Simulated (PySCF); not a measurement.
# AlP at other levels of theory

Starting from one script, swap the method and compare what comes out for AlP.

Method: method and basis as typed in the scripts; program: PySCF 2.14.0.

2 further runs of the same task are left out: 2 that didn't finish.

## (1) The starting structure

AlP: 2 atoms, charge 0, spin multiplicity 1.

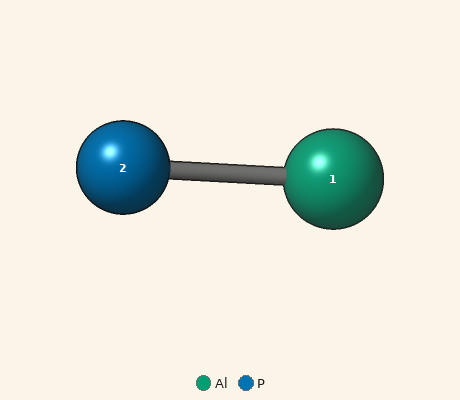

Start geometry, drawn with aluminium teal, phosphorus blue; atoms are numbered from 1 in the order of the file.

## (2) The base run

input.py reads:

```python
from pyscf import gto, scf

mol = gto.M(
    atom='Al 0 0 0; P 0 0 2.26',
    basis='def2-svp',
    charge=0,
    spin=0,
    verbose=4,
)
mf = scf.RHF(mol)
mf.kernel()
mf.analyze()
print('orbital energies (hartree):', mf.mo_energy[..., max(0, mol.nelec[1]-3):mol.nelec[0]+3].round(4))
```

Launch:

```
> python input.py
```

The log of the run:

```text
PySCF version 2.14.0

[INPUT] verbose = 4
[INPUT] num. atoms = 2
[INPUT] num. electrons = 28
[INPUT] charge = 0
[INPUT] spin (= nelec alpha-beta = 2S) = 0
[INPUT] symmetry False subgroup None
[INPUT] Mole.unit = angstrom
[INPUT] Symbol           X                Y                Z      unit          X                Y                Z       unit  Magmom
[INPUT]  1 Al     0.000000000000   0.000000000000   0.000000000000 AA    0.000000000000   0.000000000000   0.000000000000 Bohr   0.0
[INPUT]  2 P      0.000000000000   0.000000000000   2.260000000000 AA    0.000000000000   0.000000000000   4.270781041517 Bohr   0.0

nuclear repulsion = 45.6590956324779
number of shells = 16
number of NR pGTOs = 72
number of NR cGTOs = 36
basis = def2-svp
ecp = {}

******** <class 'pyscf.scf.hf.RHF'> ********
method = RHF
initial guess = minao
damping factor = 0
level_shift factor = 0
DIIS = <class 'pyscf.scf.diis.CDIIS'>
diis_start_cycle = 1
diis_space = 8
diis_damp = 0
SCF conv_tol = 1e-09
SCF conv_tol_grad = None
SCF max_cycles = 50
direct_scf = True
direct_scf_tol = 1e-13
Set gradient conv threshold to 3.16228e-05
Initial guess from minao.
init E= -582.22786006185
  HOMO = -0.197644660148037  LUMO = -0.143689897376938  gap/eV = 1.46818
cycle= 1 E= -582.249257163042  delta_E= -0.0214  |g|= 0.349  |ddm|= 1.61
  HOMO = -0.213443063071336  LUMO = -0.0775787114492523  gap/eV = 3.69706
cycle= 2 E= -582.227047501989  delta_E= 0.0222  |g|= 0.454  |ddm|= 1.26
  HOMO = -0.272765764155706  LUMO = -0.0754800005099627  gap/eV = 5.36842
cycle= 3 E= -582.331819986498  delta_E= -0.105  |g|= 0.0279  |ddm|= 0.636
  HOMO = -0.280896576013033  LUMO = -0.063112031994278  gap/eV = 5.92622
cycle= 4 E= -582.332707083286  delta_E= -0.000887  |g|= 0.0103  |ddm|= 0.0698
  HOMO = -0.282736199099032  LUMO = -0.0625179745614191  gap/eV = 5.99244
cycle= 5 E= -582.332899058948  delta_E= -0.000192  |g|= 0.00535  |ddm|= 0.0337
  HOMO = -0.282444851190581  LUMO = -0.061727042605876  gap/eV = 6.00604
cycle= 6 E= -582.332977607657  delta_E= -7.85e-05  |g|= 0.00314  |ddm|= 0.0245
  HOMO = -0.282990563784032  LUMO = -0.0613997069046528  gap/eV = 6.02979
cycle= 7 E= -582.333014496506  delta_E= -3.69e-05  |g|= 0.000795  |ddm|= 0.0266
  HOMO = -0.282998061063808  LUMO = -0.0611545778637563  gap/eV = 6.03667
cycle= 8 E= -582.33301636365  delta_E= -1.87e-06  |g|= 9.57e-05  |ddm|= 0.00734
  HOMO = -0.283009909768811  LUMO = -0.0611683343177181  gap/eV = 6.03662
cycle= 9 E= -582.333016375859  delta_E= -1.22e-08  |g|= 1.19e-05  |ddm|= 0.000615
  HOMO = -0.283013155100109  LUMO = -0.0611676526739566  gap/eV = 6.03672
cycle= 10 E= -582.333016376179  delta_E= -3.21e-10  |g|= 1.06e-06  |ddm|= 8.77e-05
  HOMO = -0.283013091260288  LUMO = -0.0611680138068562  gap/eV = 6.03671
Extra cycle  E= -582.333016376179  delta_E= 4.55e-13  |g|= 4.26e-07  |ddm|= 5e-06
converged SCF energy = -582.333016376179
**** SCF Summaries ****
Total Energy =                        -582.333016376178875
Nuclear Repulsion Energy =              45.659095632477886
One-electron Energy =                 -899.075099269055386
Two-electron Energy =                  271.082987260398681
Two-electron Coulomb Energy =          311.716631355754430
DFT Exchange-Correlation Energy =      -40.633644095355749
HOMO-LUMO gap [eV] =                     6.036712039222134
**** MO energy ****
MO #1   energy= -79.9081261291038  occ= 2
MO #2   energy= -58.5250161310385  occ= 2
MO #3   energy= -7.47484139555696  occ= 2
MO #4   energy= -5.37360157578726  occ= 2
MO #5   energy= -5.36880220220327  occ= 2
MO #6   energy= -5.36880220220326  occ= 2
MO #7   energy= -4.95554898971703  occ= 2
MO #8   energy= -3.26697977412208  occ= 2
MO #9   energy= -3.26614066838179  occ= 2
MO #10  energy= -3.26614066838177  occ= 2
MO #11  energy= -0.713724700957675 occ= 2
MO #12  energy= -0.400812031638704 occ= 2
MO #13  energy= -0.2830130912603   occ= 2
MO #14  energy= -0.283013091260288 occ= 2
MO #15  energy= -0.0611680138068562 occ= 0
MO #16  energy= 0.0433516642889772 occ= 0
MO #17  energy= 0.043351664288986  occ= 0
MO #18  energy= 0.159158179391885  occ= 0
MO #19  energy= 0.19369986169314   occ= 0
MO #20  energy= 0.439827528484289  occ= 0
MO #21  energy= 0.44301562737126   occ= 0
MO #22  energy= 0.443015627371263  occ= 0
MO #23  energy= 0.510157814970394  occ= 0
MO #24  energy= 0.549318410946442  occ= 0
MO #25  energy= 0.549318410946445  occ= 0
MO #26  energy= 0.578848312935597  occ= 0
MO #27  energy= 0.578848312935602  occ= 0
MO #28  energy= 0.64318581061915   occ= 0
MO #29  energy= 0.816152735216537  occ= 0
MO #30  energy= 0.816152735216554  occ= 0
MO #31  energy= 0.842729125967231  occ= 0
MO #32  energy= 0.842729125967247  occ= 0
MO #33  energy= 0.9438467927087    occ= 0
MO #34  energy= 0.968604329516515  occ= 0
MO #35  energy= 0.968604329516527  occ= 0
MO #36  energy= 1.25742854329083   occ= 0
 ** Mulliken pop on meta-lowdin orthogonal AOs  **
 ** Mulliken pop  **
pop of  0 Al 1s           2.00000
pop of  0 Al 2s           1.99987
pop of  0 Al 3s           1.61413
pop of  0 Al 4s           0.00099
pop of  0 Al 2px          1.99999
pop of  0 Al 2py          1.99999
pop of  0 Al 2pz          1.99997
pop of  0 Al 3px          0.43452
pop of  0 Al 3py          0.43452
pop of  0 Al 3pz          0.21045
pop of  0 Al 4px          0.00014
pop of  0 Al 4py          0.00014
pop of  0 Al 4pz          0.00244
pop of  0 Al 3dxy         0.00000
pop of  0 Al 3dyz         0.00834
pop of  0 Al 3dz^2        0.00194
pop of  0 Al 3dxz         0.00834
pop of  0 Al 3dx2-y2      0.00000
pop of  1 P 1s            1.99999
pop of  1 P 2s            1.99923
pop of  1 P 3s            1.78723
pop of  1 P 4s            0.00132
pop of  1 P 2px           1.99999
pop of  1 P 2py           1.99999
pop of  1 P 2pz           1.99990
pop of  1 P 3px           1.55149
pop of  1 P 3py           1.55149
pop of  1 P 3pz           0.37982
pop of  1 P 4px           0.00200
pop of  1 P 4py           0.00200
pop of  1 P 4pz           0.00013
pop of  1 P 3dxy          0.00000
pop of  1 P 3dyz          0.00352
pop of  1 P 3dz^2         0.00261
pop of  1 P 3dxz          0.00352
pop of  1 P 3dx2-y2       0.00000
 ** Mulliken atomic charges  **
charge of    0Al =      0.28425
charge of    1P =     -0.28425
Dipole moment(X, Y, Z, Debye): -0.00000, -0.00000, -4.05090
orbital energies (hartree): [-0.4008 -0.283  -0.283  -0.0612  0.0434  0.0434]
```

Wall time 0.93 s (1 thread, shared host).

Base result: E(SCF) = -582.333016 Eh, 10 cycles, μ = 4.05 D.

The bond length is a typed value, not an optimised one.

## (3) MP2

Edit 1 changes step after the SCF: analyze → mp2.

input.py reads:

```python
from pyscf import gto, scf, mp

mol = gto.M(
    atom='Al 0 0 0; P 0 0 2.26',
    basis='def2-svp',
    charge=0,
    spin=0,
    verbose=4,
)
mf = scf.RHF(mol)
mf.kernel()
mp.MP2(mf).kernel()
mf.dip_moment()
print('orbital energies (hartree):', mf.mo_energy[..., max(0, mol.nelec[1]-3):mol.nelec[0]+3].round(4))
```

Launch:

```
> python input.py
```

The log of the run:

```text
[... 36 set-up lines left out, the same as in an earlier log ...]
init E= -582.22786006185
  HOMO = -0.197644660148037  LUMO = -0.143689897376938  gap/eV = 1.46818
cycle= 1 E= -582.249257163042  delta_E= -0.0214  |g|= 0.349  |ddm|= 1.61
  HOMO = -0.213443063071336  LUMO = -0.0775787114492523  gap/eV = 3.69706
cycle= 2 E= -582.227047501989  delta_E= 0.0222  |g|= 0.454  |ddm|= 1.26
  HOMO = -0.272765764155706  LUMO = -0.0754800005099627  gap/eV = 5.36842
cycle= 3 E= -582.331819986498  delta_E= -0.105  |g|= 0.0279  |ddm|= 0.636
  HOMO = -0.280896576013033  LUMO = -0.063112031994278  gap/eV = 5.92622
cycle= 4 E= -582.332707083286  delta_E= -0.000887  |g|= 0.0103  |ddm|= 0.0698
  HOMO = -0.282736199099032  LUMO = -0.0625179745614191  gap/eV = 5.99244
cycle= 5 E= -582.332899058948  delta_E= -0.000192  |g|= 0.00535  |ddm|= 0.0337
  HOMO = -0.282444851190581  LUMO = -0.061727042605876  gap/eV = 6.00604
cycle= 6 E= -582.332977607657  delta_E= -7.85e-05  |g|= 0.00314  |ddm|= 0.0245
  HOMO = -0.282990563784032  LUMO = -0.0613997069046528  gap/eV = 6.02979
cycle= 7 E= -582.333014496506  delta_E= -3.69e-05  |g|= 0.000795  |ddm|= 0.0266
  HOMO = -0.282998061063808  LUMO = -0.0611545778637563  gap/eV = 6.03667
cycle= 8 E= -582.33301636365  delta_E= -1.87e-06  |g|= 9.57e-05  |ddm|= 0.00734
  HOMO = -0.283009909768811  LUMO = -0.0611683343177181  gap/eV = 6.03662
cycle= 9 E= -582.333016375859  delta_E= -1.22e-08  |g|= 1.19e-05  |ddm|= 0.000615
  HOMO = -0.283013155100109  LUMO = -0.0611676526739566  gap/eV = 6.03672
cycle= 10 E= -582.333016376179  delta_E= -3.21e-10  |g|= 1.06e-06  |ddm|= 8.77e-05
  HOMO = -0.283013091260288  LUMO = -0.0611680138068562  gap/eV = 6.03671
Extra cycle  E= -582.333016376179  delta_E= 4.55e-13  |g|= 4.26e-07  |ddm|= 5e-06
converged SCF energy = -582.333016376179

******** <class 'pyscf.mp.mp2.RMP2'> ********
nocc = 14, nmo = 36
E(RMP2) = -582.517225081557  E_corr = -0.184208705378293
E(SCS-RMP2) = -582.51622235615  E_corr = -0.183205979970918
E_corr(same-spin) = -0.0436666920958079
E_corr(oppo-spin) = -0.140542013282485
Dipole moment(X, Y, Z, Debye): -0.00000, -0.00000, -4.05090
orbital energies (hartree): [-0.4008 -0.283  -0.283  -0.0612  0.0434  0.0434]
```

Run time: 0.85 s. Hardware: 1 thread, shared host.

This run: E(SCF) = -582.333016 Eh (no change), 10 cycles, E(MP2) − E(SCF) = -0.18421 Eh, μ = 4.05 D (of the SCF density).

## (4) Polarisability

Edit 2 changes step after the SCF: analyze → polarizability.

input.py reads:

```python
from pyscf import gto, scf
from pyscf.prop.polarizability import rhf as pol

mol = gto.M(
    atom='Al 0 0 0; P 0 0 2.26',
    basis='def2-svp',
    charge=0,
    spin=0,
    verbose=4,
)
mf = scf.RHF(mol)
mf.kernel()
print('polarizability (a.u.)')
print(pol.Polarizability(mf).polarizability().round(4))
mf.dip_moment()
print('orbital energies (hartree):', mf.mo_energy[..., max(0, mol.nelec[1]-3):mol.nelec[0]+3].round(4))
```

Launch:

```
> python input.py
```

The log of the run:

```text
[... 36 set-up lines left out, the same as in an earlier log ...]
init E= -582.22786006185
  HOMO = -0.197644660148037  LUMO = -0.143689897376938  gap/eV = 1.46818
cycle= 1 E= -582.249257163042  delta_E= -0.0214  |g|= 0.349  |ddm|= 1.61
  HOMO = -0.213443063071336  LUMO = -0.0775787114492523  gap/eV = 3.69706
cycle= 2 E= -582.227047501989  delta_E= 0.0222  |g|= 0.454  |ddm|= 1.26
  HOMO = -0.272765764155706  LUMO = -0.0754800005099627  gap/eV = 5.36842
cycle= 3 E= -582.331819986498  delta_E= -0.105  |g|= 0.0279  |ddm|= 0.636
  HOMO = -0.280896576013033  LUMO = -0.063112031994278  gap/eV = 5.92622
cycle= 4 E= -582.332707083286  delta_E= -0.000887  |g|= 0.0103  |ddm|= 0.0698
  HOMO = -0.282736199099032  LUMO = -0.0625179745614191  gap/eV = 5.99244
cycle= 5 E= -582.332899058948  delta_E= -0.000192  |g|= 0.00535  |ddm|= 0.0337
  HOMO = -0.282444851190581  LUMO = -0.061727042605876  gap/eV = 6.00604
cycle= 6 E= -582.332977607657  delta_E= -7.85e-05  |g|= 0.00314  |ddm|= 0.0245
  HOMO = -0.282990563784032  LUMO = -0.0613997069046528  gap/eV = 6.02979
cycle= 7 E= -582.333014496506  delta_E= -3.69e-05  |g|= 0.000795  |ddm|= 0.0266
  HOMO = -0.282998061063808  LUMO = -0.0611545778637563  gap/eV = 6.03667
cycle= 8 E= -582.33301636365  delta_E= -1.87e-06  |g|= 9.57e-05  |ddm|= 0.00734
  HOMO = -0.283009909768811  LUMO = -0.0611683343177181  gap/eV = 6.03662
cycle= 9 E= -582.333016375859  delta_E= -1.22e-08  |g|= 1.19e-05  |ddm|= 0.000615
  HOMO = -0.283013155100109  LUMO = -0.0611676526739566  gap/eV = 6.03672
cycle= 10 E= -582.333016376179  delta_E= -3.21e-10  |g|= 1.06e-06  |ddm|= 8.77e-05
  HOMO = -0.283013091260288  LUMO = -0.0611680138068562  gap/eV = 6.03671
Extra cycle  E= -582.333016376179  delta_E= 4.55e-13  |g|= 4.26e-07  |ddm|= 5e-06
converged SCF energy = -582.333016376179
polarizability (a.u.)
Isotropic polarizability 41.0908612193
Polarizability anisotropy 91.6398263275
[[ 10.5443  -0.       0.    ]
 [ -0.      10.5443   0.    ]
 [  0.       0.     102.1841]]
Dipole moment(X, Y, Z, Debye): -0.00000, -0.00000, -4.05090
orbital energies (hartree): [-0.4008 -0.283  -0.283  -0.0612  0.0434  0.0434]
```

Wall time 0.92 s (1 thread, shared host).

This run: E(SCF) = -582.333016 Eh (no change), 10 cycles, μ = 4.05 D, α(xx, yy, zz) = 10.5, 10.5, 102.2 bohr³.

## (5) Pbe0 (RKS)

Edit 3 changes functional: none (Hartree–Fock) → pbe0; SCF type: RHF → RKS.

Edit input.py of step 2 so:

```diff
@@ -1,2 +1,2 @@
-from pyscf import gto, scf
+from pyscf import gto, dft
 
@@ -9,3 +9,3 @@
 )
-mf = scf.RHF(mol)
+mf = dft.RKS(mol, xc='pbe0')
 mf.kernel()
```

Launch:

```
> python input.py
```

The log of the run:

```text
[... 20 set-up lines left out, the same as in an earlier log ...]
******** <class 'pyscf.dft.rks.RKS'> ********
method = RKS
[... 12 set-up lines left out, the same as in an earlier log ...]
XC library pyscf.dft.libxc version 7.0.0
    S. Lehtola, C. Steigemann, M. J.T. Oliveira, and M. A.L. Marques.,  SoftwareX 7, 1–5 (2018)
XC functionals = pbe0
    C. Adamo and V. Barone.,  J. Chem. Phys. 110, 6158 (1999)
    M. Ernzerhof and G. E. Scuseria.,  J. Chem. Phys. 110, 5029 (1999)
radial grids:
    Treutler-Ahlrichs [JCP 102, 346 (1995); DOI:10.1063/1.469408] (M4) radial grids
[... 1 set-up line left out, the same as in an earlier log ...]
becke partition: Becke, JCP 88, 2547 (1988); DOI:10.1063/1.454033
pruning grids: <function nwchem_prune>
grids dens level: 3
symmetrized grids: False
atomic radii adjust function: <function treutler_atomic_radii_adjust>
small_rho_cutoff = 0
[... 2 set-up lines left out, the same as in an earlier log ...]
tot grids = 38360
init E= -583.224017292961
  HOMO = -0.226590171459648  LUMO = -0.186827564403228  gap/eV = 1.08200
cycle= 1 E= -583.064351135126  delta_E= 0.16  |g|= 0.503  |ddm|= 1.73
  HOMO = -0.183845671889306  LUMO = -0.129618040202446  gap/eV = 1.47561
cycle= 2 E= -581.104546488927  delta_E= 1.96  |g|= 1.72  |ddm|= 3.06
  HOMO = -0.188215248232321  LUMO = -0.167547285207196  gap/eV = 0.56240
cycle= 3 E= -583.209921014743  delta_E= -2.11  |g|= 0.186  |ddm|= 2.31
  HOMO = -0.205809189839458  LUMO = -0.176652832493442  gap/eV = 0.79338
cycle= 4 E= -583.220167068749  delta_E= -0.0102  |g|= 0.107  |ddm|= 0.154
  HOMO = -0.210849504956943  LUMO = -0.176753145544696  gap/eV = 0.92781
cycle= 5 E= -583.22438858225  delta_E= -0.00422  |g|= 0.0602  |ddm|= 0.074
  HOMO = -0.211498101768725  LUMO = -0.174997131675569  gap/eV = 0.99324
cycle= 6 E= -583.226197571455  delta_E= -0.00181  |g|= 0.00884  |ddm|= 0.0735
  HOMO = -0.212507410685701  LUMO = -0.175803441534876  gap/eV = 0.99877
cycle= 7 E= -583.226231006879  delta_E= -3.34e-05  |g|= 0.000967  |ddm|= 0.0108
  HOMO = -0.212582576676594  LUMO = -0.175903234925304  gap/eV = 0.99810
cycle= 8 E= -583.226231473058  delta_E= -4.66e-07  |g|= 8.97e-05  |ddm|= 0.00164
  HOMO = -0.212582433308148  LUMO = -0.175902183132494  gap/eV = 0.99812
cycle= 9 E= -583.226231474193  delta_E= -1.13e-09  |g|= 0.000102  |ddm|= 0.000285
  HOMO = -0.212589772439133  LUMO = -0.175905789922259  gap/eV = 0.99822
cycle= 10 E= -583.226231479457  delta_E= -5.26e-09  |g|= 8.64e-06  |ddm|= 0.000141
  HOMO = -0.212590147083232  LUMO = -0.17590593124384  gap/eV = 0.99823
cycle= 11 E= -583.226231479494  delta_E= -3.73e-11  |g|= 9.17e-07  |ddm|= 1.76e-05
  HOMO = -0.212589900674958  LUMO = -0.175905871574819  gap/eV = 0.99822
Extra cycle  E= -583.226231479489  delta_E= 5.23e-12  |g|= 3.27e-06  |ddm|= 5.77e-06
converged SCF energy = -583.226231479489
**** SCF Summaries ****
Total Energy =                        -583.226231479488888
Nuclear Repulsion Energy =              45.659095632477886
One-electron Energy =                 -899.239416251718012
Two-electron Energy =                  270.354089139751181
Two-electron Coulomb Energy =          311.835534811053435
DFT Exchange-Correlation Energy =      -41.481445671302239
HOMO-LUMO gap [eV] =                     0.998223276612804
**** MO energy ****
MO #1   energy= -77.2016342909355  occ= 2
MO #2   energy= -56.2137814577138  occ= 2
MO #3   energy= -6.61076249328252  occ= 2
MO #4   energy= -4.75645224412126  occ= 2
MO #5   energy= -4.74540372811321  occ= 2
MO #6   energy= -4.74540372811318  occ= 2
MO #7   energy= -4.24389783733078  occ= 2
MO #8   energy= -2.77635655150567  occ= 2
MO #9   energy= -2.7739495048115   occ= 2
MO #10  energy= -2.77394950481149  occ= 2
MO #11  energy= -0.559417397468224 occ= 2
MO #12  energy= -0.339003978772045 occ= 2
MO #13  energy= -0.212589900674959 occ= 2
MO #14  energy= -0.212589900674958 occ= 2
MO #15  energy= -0.175905871574819 occ= 0
MO #16  energy= -0.05642423254062  occ= 0
MO #17  energy= -0.0564242325406121 occ= 0
MO #18  energy= 0.0454727692295109 occ= 0
MO #19  energy= 0.0967499874713688 occ= 0
MO #20  energy= 0.272326154317633  occ= 0
MO #21  energy= 0.301056156979884  occ= 0
MO #22  energy= 0.301056156979889  occ= 0
MO #23  energy= 0.354742536573555  occ= 0
MO #24  energy= 0.368564121396706  occ= 0
MO #25  energy= 0.368564121396712  occ= 0
MO #26  energy= 0.406270836774463  occ= 0
MO #27  energy= 0.406270931256973  occ= 0
MO #28  energy= 0.471899953276969  occ= 0
MO #29  energy= 0.608848782719184  occ= 0
MO #30  energy= 0.608848782719193  occ= 0
MO #31  energy= 0.618574748960698  occ= 0
MO #32  energy= 0.618575893282593  occ= 0
MO #33  energy= 0.717285310350731  occ= 0
MO #34  energy= 0.741646696267163  occ= 0
MO #35  energy= 0.741646696267165  occ= 0
MO #36  energy= 1.02171224230789   occ= 0
 ** Mulliken pop on meta-lowdin orthogonal AOs  **
 ** Mulliken pop  **
pop of  0 Al 1s           1.99999
pop of  0 Al 2s           1.99974
pop of  0 Al 3s           1.48307
pop of  0 Al 4s           0.00326
pop of  0 Al 2px          1.99989
pop of  0 Al 2py          1.99989
pop of  0 Al 2pz          1.99981
pop of  0 Al 3px          0.54248
pop of  0 Al 3py          0.54248
pop of  0 Al 3pz          0.20478
pop of  0 Al 4px          0.00009
pop of  0 Al 4py          0.00009
pop of  0 Al 4pz          0.00345
pop of  0 Al 3dxy         0.00000
pop of  0 Al 3dyz         0.00551
pop of  0 Al 3dz^2        0.00318
pop of  0 Al 3dxz         0.00551
pop of  0 Al 3dx2-y2      0.00000
pop of  1 P 1s            1.99999
pop of  1 P 2s            1.99859
pop of  1 P 3s            1.77893
pop of  1 P 4s            0.00217
pop of  1 P 2px           1.99991
pop of  1 P 2py           1.99991
pop of  1 P 2pz           1.99976
pop of  1 P 3px           1.44930
pop of  1 P 3py           1.44930
pop of  1 P 3pz           0.51810
pop of  1 P 4px           0.00040
pop of  1 P 4py           0.00040
pop of  1 P 4pz           0.00071
pop of  1 P 3dxy          0.00000
pop of  1 P 3dyz          0.00242
pop of  1 P 3dz^2         0.00445
pop of  1 P 3dxz          0.00242
pop of  1 P 3dx2-y2       0.00000
 ** Mulliken atomic charges  **
charge of    0Al =      0.20677
charge of    1P =     -0.20677
Dipole moment(X, Y, Z, Debye):  0.00000, -0.00000, -3.68164
orbital energies (hartree): [-0.339  -0.2126 -0.2126 -0.1759 -0.0564 -0.0564]
```

It took 1.8 s on 1 thread, shared host.

This run: E(SCF) = -583.226231 Eh, 11 cycles, μ = 3.68 D.

[end of part 1 of 2]
